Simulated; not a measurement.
**Ni(CO)4 (C4NiO4): a spread of methods and bases**

How do the results and run time of Ni(CO)4 (C4NiO4) respond when the settings are drawn wide?

Program: an electronic-structure code, Gaussian basis. Level of theory: the settings change from run to run. These are calculated values, not measurements.

## (1) The geometry

The structure was relaxed beforehand with PBE-D4/def2-SVP.

9 atoms, charge 0, spin multiplicity 1.

Atoms are counted from 1 here; the program's logs count them from 0.

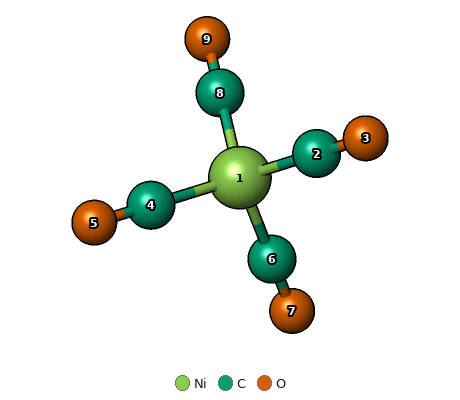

The geometry (nickel green, carbon teal, oxygen orange); atoms are numbered from 1 in the order of the file.

As a file:

```xyz
9

Ni    0.0015   -0.0001    0.0022
C     0.0025   -0.0148    1.8182
O    -0.0032   -0.0205    2.9720
C     1.7113   -0.0011   -0.6080
O     2.7969   -0.0037   -0.9992
C    -0.8505    1.4890   -0.5893
O    -1.3912    2.4348   -0.9697
C    -0.8598   -1.4740   -0.6154
O    -1.4073   -2.4096   -1.0109
```

## (2) rPW86-PBE/pcseg-2

Contents of in.yaml:

```yaml
crystal:
  periodic: [false, false, false]
  atoms:
    - {symbol: Ni, position_ang: [0.001472, -0.000114, 0.002227]}
    - {symbol: C, position_ang: [0.002464, -0.014797, 1.818176]}
    - {symbol: O, position_ang: [-0.003235, -0.020451, 2.972036]}
    - {symbol: C, position_ang: [1.711290, -0.001120, -0.607961]}
    - {symbol: O, position_ang: [2.796868, -0.003731, -0.999172]}
    - {symbol: C, position_ang: [-0.850491, 1.488989, -0.589287]}
    - {symbol: O, position_ang: [-1.391222, 2.434778, -0.969708]}
    - {symbol: C, position_ang: [-0.859825, -1.473989, -0.615362]}
    - {symbol: O, position_ang: [-1.407331, -2.409563, -1.010939]}
basis:
  gaussian: {orbitals: pcseg-2}
hamiltonian: {xc: {name: rPW86-PBE}}
```

The run is started by

```sh
> dft run in.yaml --threads 4 --pin off --events-out ev --progress --plain --max-ram 8704MiB
```

The log of the run:

```text
Functional definition: rPW86-PBE
  name "rPW86-PBE"
  cite "Murray, Lee & Langreth, J. Chem. Theory Comput. 5, 2754 (2009) doi:10.1021/ct900365q"
  cite "Perdew, Burke & Ernzerhof, Phys. Rev. Lett. 77, 3865 (1996) doi:10.1103/PhysRevLett.77.3865"
  parent pbe
  exchange = rpw86_x
  correlation = pbe_c
1701 factors; their error is unknown
mean field evaluation 1: about -53424.2149 eV, gradient 7.6e1 eV
mean field evaluation 2: about -53284.0162 eV, gradient 3.8e2 eV
mean field evaluation 4: about -53422.8594 eV, gradient 9.8e1 eV
mean field evaluation 8: about -53433.6954 eV, gradient 2.3e-4 eV
mean field -53433.69539315 eV, -1963.6520870387 hartree, gradient 8.8e-6 eV, S^2 0.000000; 0 other end points of the search recorded, 0 dependent functions left out
reference -53433.69551440 eV, -1963.6520914944 hartree; 42, 42 occupied and 254, 254 virtual orbitals, 1701 factors
Total energy: -53433.69551440 eV, -1963.6520914944 hartree
```

Run time: 2.4 s. Hardware: 4 threads of AMD EPYC 9R45, shared host.

## (3) PBE0/def2-TZVP

Set apart from the defaults: charge -1, multiplicity 2, restricted open-shell orbitals, finite nuclei, D3(BJ) with three-body dispersion.

Edit in.yaml of step 2 so:

```diff
@@ -13,3 +13,6 @@
 basis:
-  gaussian: {orbitals: pcseg-2}
-hamiltonian: {xc: {name: rPW86-PBE}}
+  gaussian: {orbitals: def2-TZVP, nuclear_model: gaussian}
+total_charge: -1
+magnetization: {spin_polarized: false, initial_magnetization: 1}
+hamiltonian: {xc: {name: PBE0}, dispersion: d3bjatm}
+scf: {omitted_lower_state_checks: [starts]}
```

Same command.

The log of the run, shortened:

```text
Functional definition: PBE0
  name "PBE0"
  cite "Adamo & Barone, J. Chem. Phys. 110, 6158 (1999) doi:10.1063/1.478522"
  cite "Perdew, Burke & Ernzerhof, Phys. Rev. Lett. 77, 3865 (1996) doi:10.1103/PhysRevLett.77.3865"
  parent pbe
[...]
1862 factors; their error is unknown
[...]
mean field -53365.61427319 eV, -1961.1501520270 hartree, gradient 9.0e-6 eV, S^2 0.750000; 0 other end points of the search recorded, 0 dependent functions left out
reference -53365.61430412 eV, -1961.1501531638 hartree; 43, 42 occupied and 250, 251 virtual orbitals, 1862 factors
Total energy: -53365.84787123 eV, -1961.1587365967 hartree
Checks for a lower state left out: starts
```

Wall time 14 s (4 threads of AMD EPYC 9R45, shared host); peak memory 2.1 GiB.

## (4) wB97/def2-mTZVP

Set apart from the defaults: unrestricted orbitals, atoms shaken by 0.15 Å.

Contents of in.yaml:

```yaml
crystal:
  periodic: [false, false, false]
  atoms:
    - {symbol: Ni, position_ang: [-0.140877, 0.105154, 0.393065]}
    - {symbol: C, position_ang: [-0.096311, -0.149552, 1.990356]}
    - {symbol: O, position_ang: [-0.066948, 0.044604, 3.098054]}
    - {symbol: C, position_ang: [1.635522, -0.198801, -0.641273]}
    - {symbol: O, position_ang: [2.758467, -0.043781, -0.789882]}
    - {symbol: C, position_ang: [-0.903246, 1.471918, -0.526000]}
    - {symbol: O, position_ang: [-1.207579, 2.461758, -0.935035]}
    - {symbol: C, position_ang: [-0.875762, -1.721185, -0.667698]}
    - {symbol: O, position_ang: [-1.460279, -2.452725, -0.938461]}
basis:
  gaussian: {orbitals: def2-mTZVP}
magnetization: {spin_polarized: true, initial_magnetization: 0}
hamiltonian: {xc: {name: wB97}}
scf: {omitted_lower_state_checks: [starts]}
output: {forces: true}
```

The command is unchanged.

The log of the run, shortened:

```text
Functional definition: wB97
  name "wB97"
  cite "Chai & Head-Gordon, J. Chem. Phys. 128, 084106 (2008) doi:10.1063/1.2834918"
  cite "Becke, J. Chem. Phys. 107, 8554 (1997) doi:10.1063/1.475007"
[...]
  # The coefficients of nought are those of the uniform gas.
[...]
      + integral(e_c_pw_opposite_spin*poly(b97_u_opposite, 1, cos1, cos2, cos3, cos4))
[...]
1708 factors; their error is unknown
567 factors; integrals over basis functions are off by at most 3.1e-5 eV
[...]
mean field -53383.57568410 eV, -1961.8102217036 hartree, gradient 8.5e-5 eV, S^2 0.000000; 0 other end points of the search recorded, 0 dependent functions left out
[...]
reference -53383.57567274 eV, -1961.8102212860 hartree; 42, 42 occupied and 163, 163 virtual orbitals, 1708 factors
Total energy: -53383.57567274 eV, -1961.8102212860 hartree
Atom 0 at    -0.140877     0.105154     0.393065 Å, force     0.478674    -1.738104    -6.073808 eV/Å
Atom 1 at    -0.096311    -0.149552     1.990356 Å, force    -0.002754     0.525584     1.060325 eV/Å
Atom 2 at    -0.066948     0.044604     3.098054 Å, force     0.099831    -0.152124     3.489413 eV/Å
Atom 3 at     1.635522    -0.198801    -0.641273 Å, force     0.888196     0.936869     0.961356 eV/Å
Atom 4 at     2.758467    -0.043781    -0.789882 Å, force    -1.050121    -0.389632    -0.187302 eV/Å
Atom 5 at    -0.903246     1.471918    -0.526000 Å, force     1.111097    -2.457717     2.128769 eV/Å
Atom 6 at    -1.207579     2.461758    -0.935035 Å, force    -1.194867     3.053639    -1.634192 eV/Å
Atom 7 at    -0.875762    -1.721185    -0.667698 Å, force    20.062399    26.061981     9.877145 eV/Å
Atom 8 at    -1.460279    -2.452725    -0.938461 Å, force   -20.392455   -25.840497    -9.621707 eV/Å
Dipole moment:    -0.060613    -0.375833    -0.499861 e Å
Checks for a lower state left out: starts
```

Wall time 5 s (4 threads of AMD EPYC 9R45, shared host); peak memory 0.79 GiB.

Largest force 34.341 eV/Å, dipole 3.02 D, ⟨S²⟩ 0.000.

## (5) wB97X/def2-SVPD

Contents of in.yaml:

```yaml
crystal:
  periodic: [false, false, false]
  atoms:
    - {symbol: Ni, position_ang: [0.001472, -0.000114, 0.002227]}
    - {symbol: C, position_ang: [0.002464, -0.014797, 1.818176]}
    - {symbol: O, position_ang: [-0.003235, -0.020451, 2.972036]}
    - {symbol: C, position_ang: [1.711290, -0.001120, -0.607961]}
    - {symbol: O, position_ang: [2.796868, -0.003731, -0.999172]}
    - {symbol: C, position_ang: [-0.850491, 1.488989, -0.589287]}
    - {symbol: O, position_ang: [-1.391222, 2.434778, -0.969708]}
    - {symbol: C, position_ang: [-0.859825, -1.473989, -0.615362]}
    - {symbol: O, position_ang: [-1.407331, -2.409563, -1.010939]}
basis:
  gaussian: {orbitals: def2-SVPD}
hamiltonian: {xc: {name: wB97X}}
scf: {omitted_lower_state_checks: [starts]}
```

Launched as before.

The log of the run, shortened:

```text
Functional definition: wB97X
  name "wB97X"
  cite "Chai & Head-Gordon, J. Chem. Phys. 128, 084106 (2008) doi:10.1063/1.2834918"
  cite "Becke, J. Chem. Phys. 107, 8554 (1997) doi:10.1063/1.475007"
[...]
  # The coefficients of nought are those of the uniform gas.
[...]
      + exact_x_lr(omega)
[...]
      + integral(e_c_pw_opposite_spin*poly(b97_u_opposite, 1, cos1, cos2, cos3, cos4))
[...]
1837 factors; their error is unknown
541 factors; integrals over basis functions are off by at most 1.9e-5 eV
[...]
mean field -53364.83299764 eV, -1961.1214406802 hartree, gradient 2.0e-5 eV, S^2 0.000000; 0 other end points of the search recorded, 0 dependent functions left out
reference -53364.83293367 eV, -1961.1214383293 hartree; 42, 42 occupied and 164, 164 virtual orbitals, 1837 factors
Total energy: -53364.83293367 eV, -1961.1214383293 hartree
Checks for a lower state left out: starts
```

It took 3.6 s on 4 threads of AMD EPYC 9R45, shared host; peak memory 0.81 GiB.

## (6) SVWN5/cc-pVTZ

Edit in.yaml of step 5 so:

```diff
@@ -13,4 +13,3 @@
 basis:
-  gaussian: {orbitals: def2-SVPD}
-hamiltonian: {xc: {name: wB97X}}
-scf: {omitted_lower_state_checks: [starts]}
+  gaussian: {orbitals: cc-pVTZ}
+hamiltonian: {xc: {name: SVWN5}}
```

Launched as before.

The log of the run:

```text
Functional definition: SVWN5
  name "SVWN5"
  cite "Dirac, Proc. Camb. Phil. Soc. 26, 376 (1930) doi:10.1017/S0305004100016108"
  cite "Slater, Phys. Rev. 81, 385 (1951) doi:10.1103/PhysRev.81.385"
  cite "Vosko, Wilk & Nusair, Can. J. Phys. 58, 1200 (1980) doi:10.1139/p80-159"
  exchange = slater_x
  correlation = vwn5_c
1828 factors; their error is unknown
mean field evaluation 1: about -53213.7558 eV, gradient 7.8e1 eV
mean field evaluation 2: about -52831.3570 eV, gradient 5.3e2 eV
mean field evaluation 4: about -53220.3017 eV, gradient 4.0e1 eV
mean field evaluation 8: about -53220.4933 eV, gradient 4.8e1 eV
mean field -53222.48021438 eV, -1955.8900723856 hartree, gradient 1.2e-5 eV, S^2 0.000000; 0 other end points of the search recorded, 0 dependent functions left out
reference -53222.48025828 eV, -1955.8900739988 hartree; 42, 42 occupied and 266, 266 virtual orbitals, 1828 factors
Total energy: -53222.48025828 eV, -1955.8900739988 hartree
```

Run time: 1.1 s. Hardware: 4 threads of AMD EPYC 9R45, shared host.

## (7) HF/def2-mTZVPP

This run has atoms shaken by 0.15 Å.

Contents of in.yaml:

```yaml
crystal:
  periodic: [false, false, false]
  atoms:
    - {symbol: Ni, position_ang: [0.070764, -0.132536, -0.094955]}
    - {symbol: C, position_ang: [0.032219, -0.023939, 1.535547]}
    - {symbol: O, position_ang: [0.046688, -0.033046, 3.049081]}
    - {symbol: C, position_ang: [1.908544, 0.055759, -0.541373]}
    - {symbol: O, position_ang: [2.847935, -0.084104, -0.983331]}
    - {symbol: C, position_ang: [-0.955868, 1.090660, -0.626288]}
    - {symbol: O, position_ang: [-1.210123, 2.281790, -0.900537]}
    - {symbol: C, position_ang: [-0.705245, -1.708484, -0.504105]}
    - {symbol: O, position_ang: [-1.155983, -2.337013, -1.158895]}
basis:
  gaussian: {orbitals: def2-mTZVPP}
hamiltonian: {xc: {name: HF}}
scf: {omitted_lower_state_checks: [starts]}
output: {forces: true}
```

Same command.

The log of the run, shortened:

```text
Functional definition: HF
  name "HF"
  cite "Fock, Z. Phys. 61, 126 (1930) doi:10.1007/BF01340294"
  parent pbe
[...]
1914 factors; integrals over basis functions are off by at most 1.2e-3 eV
[...]
mean field -53267.14246464 eV, -1957.5313798097 hartree, gradient 2.3e-5 eV, S^2 0.000000; 0 other end points of the search recorded, 0 dependent functions left out
[...]
reference -53267.14246464 eV, -1957.5313798097 hartree; 42, 42 occupied and 163, 163 virtual orbitals, 1914 factors
Total energy: -53267.14246464 eV, -1957.5313798097 hartree
Atom 0 at     0.070764    -0.132536    -0.094955 Å, force     1.558058    -0.848909     0.355685 eV/Å
Atom 1 at     0.032219    -0.023939     1.535547 Å, force     0.290908     0.260163    19.176915 eV/Å
Atom 2 at     0.046688    -0.033046     3.049081 Å, force    -0.194656     0.046340   -14.782682 eV/Å
Atom 3 at     1.908544     0.055759    -0.541373 Å, force    -8.369706     0.783456     2.642331 eV/Å
Atom 4 at     2.847935    -0.084104    -0.983331 Å, force     9.310896    -0.975551    -3.764446 eV/Å
Atom 5 at    -0.955868     1.090660    -0.626288 Å, force    -3.533355    15.083052    -4.723708 eV/Å
Atom 6 at    -1.210123     2.281790    -0.900537 Å, force     1.799903   -11.610434     2.735907 eV/Å
Atom 7 at    -0.705245    -1.708484    -0.504105 Å, force     7.809749     9.438954     9.784460 eV/Å
Atom 8 at    -1.155983    -2.337013    -1.158895 Å, force    -8.671798   -12.177072   -11.424461 eV/Å
Dipole moment:     0.220681    -0.493077    -0.964152 e Å
Checks for a lower state left out: starts
```

It took 1.9 s on 4 threads of AMD EPYC 9R45, shared host.

Largest force 19.181 eV/Å, dipole 5.31 D.

## (8) revPBE/def2-SVP

Options: charge -1, multiplicity 2, D3(BJ) dispersion.

Contents of in.yaml:

```yaml
crystal:
  periodic: [false, false, false]
  atoms:
    - {symbol: Ni, position_ang: [0.001472, -0.000114, 0.002227]}
    - {symbol: C, position_ang: [0.002464, -0.014797, 1.818176]}
    - {symbol: O, position_ang: [-0.003235, -0.020451, 2.972036]}
    - {symbol: C, position_ang: [1.711290, -0.001120, -0.607961]}
    - {symbol: O, position_ang: [2.796868, -0.003731, -0.999172]}
    - {symbol: C, position_ang: [-0.850491, 1.488989, -0.589287]}
    - {symbol: O, position_ang: [-1.391222, 2.434778, -0.969708]}
    - {symbol: C, position_ang: [-0.859825, -1.473989, -0.615362]}
    - {symbol: O, position_ang: [-1.407331, -2.409563, -1.010939]}
basis:
  gaussian: {orbitals: def2-SVP}
total_charge: -1
magnetization: {spin_polarized: true, initial_magnetization: 1}
hamiltonian: {xc: {name: revPBE}, dispersion: d3bj}
scf: {omitted_lower_state_checks: [starts]}
output: {forces: true}
```

Launched as before.

The log of the run, shortened:

```text
Functional definition: revPBE
  name "revPBE"
  cite "Zhang & Yang, Phys. Rev. Lett. 80, 890 (1998) doi:10.1103/PhysRevLett.80.890"
  cite "Perdew, Burke & Ernzerhof, Phys. Rev. Lett. 77, 3865 (1996) doi:10.1103/PhysRevLett.77.3865"
[...]
1596 factors; their error is unknown
[...]
mean field -53361.20063910 eV, -1960.9879539662 hartree, gradient 1.2e-7 eV, S^2 0.753423; 0 other end points of the search recorded, 0 dependent functions left out
[...]
reference -53361.20067208 eV, -1960.9879551780 hartree; 43, 42 occupied and 100, 101 virtual orbitals, 1596 factors
Total energy: -53361.80204670 eV, -1961.0100552877 hartree
Atom 0 at     0.001472    -0.000114     0.002227 Å, force    -0.284978     0.110100    -0.370657 eV/Å
Atom 1 at     0.002464    -0.014797     1.818176 Å, force     0.702019    -0.916069    -2.108027 eV/Å
Atom 2 at    -0.003235    -0.020451     2.972036 Å, force    -0.444514     0.550688     2.961625 eV/Å
Atom 3 at     1.711290    -0.001120    -0.607961 Å, force    -1.906406     0.814978     1.471937 eV/Å
Atom 4 at     2.796868    -0.003731    -0.999172 Å, force     2.706926    -0.492940    -1.469060 eV/Å
Atom 5 at    -0.850491     1.488989    -0.589287 Å, force     1.434258    -2.404635     0.071433 eV/Å
Atom 6 at    -1.391222     2.434778    -0.969708 Å, force    -1.621212     2.759055    -0.574443 eV/Å
Atom 7 at    -0.859825    -1.473989    -0.615362 Å, force     0.477504     2.240241     1.476216 eV/Å
Atom 8 at    -1.407331    -2.409563    -1.010939 Å, force    -1.063598    -2.661418    -1.459024 eV/Å
Dipole moment:     0.013461    -0.004034     0.018491 e Å
Checks for a lower state left out: starts
```

Run time: 5.5 s. Hardware: 4 threads of AMD EPYC 9R45, shared host.

Largest force 3.251 eV/Å, ⟨S²⟩ 0.753.

## (9) The runs in one table

```
            level  charge  multiplicity  geometry  functions  energy (eV)   time
rPW86-PBE/pcseg-2       0             1   relaxed        296   -53433.696  2.4 s
   PBE0/def2-TZVP      -1             2   relaxed        293   -53365.848   14 s
  wB97/def2-mTZVP       0             1    shaken        205   -53383.576    5 s
  wB97X/def2-SVPD       0             1   relaxed        206   -53364.833  3.6 s
    SVWN5/cc-pVTZ       0             1   relaxed        308   -53222.480  1.1 s
   HF/def2-mTZVPP       0             1    shaken        205   -53267.142  1.9 s
  revPBE/def2-SVP      -1             2   relaxed        143   -53361.802  5.5 s
```

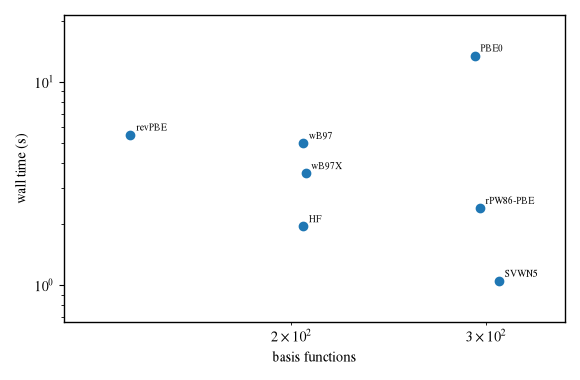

Wall time against the number of basis functions (shared host).

## (10) Summary of results

```
                                         quantity                 value
                                             runs                     7
                                         quickest  SVWN5/cc-pVTZ, 1.1 s
                                          slowest  PBE0/def2-TZVP, 14 s
spread of total energies, same state and geometry              211.2 eV
```

PBE0/def2-TZVP took 13 times as long as SVWN5/cc-pVTZ. The jobs differ in tasks and options as well as level. The totals spread over 211 eV; they can't be compared across methods or bases.
